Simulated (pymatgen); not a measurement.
# Diffraction lines of PtGe

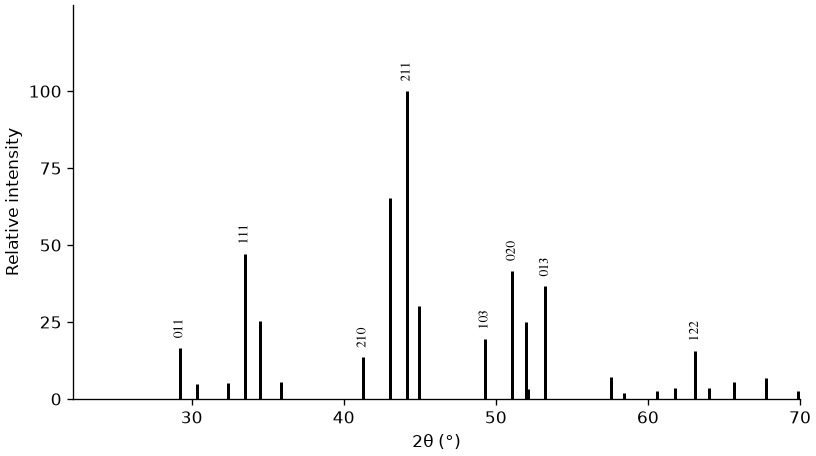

PtGe, orthorhombic, space group Pnma (No. 62), with a = 5.719 Å, b = 3.697 Å and c = 6.084 Å. The neutron powder pattern was calculated from the crystal structure from 0° to 70° for neutrons of 1.594 Å (kinematic theory, the nuclei alone scatter, B factors of 0.6 to 1.0 Å²). Lines under 2 % of the strongest are left out.

The strongest line is (211) at 2θ = 44.16°, which by Bragg's law belongs to a spacing of 2.120 Å. The next strongest, (112) at 43.04°, reaches 65 % of it. Towards low angles the pattern ends with (011) at 29.22°, from planes 3.159 Å apart.

Measured cost: 4.8 s on 1 thread of Intel Xeon Platinum 8375C at 2.90GHz (Ice Lake), shared host (pymatgen, neutron powder pattern, GePt).
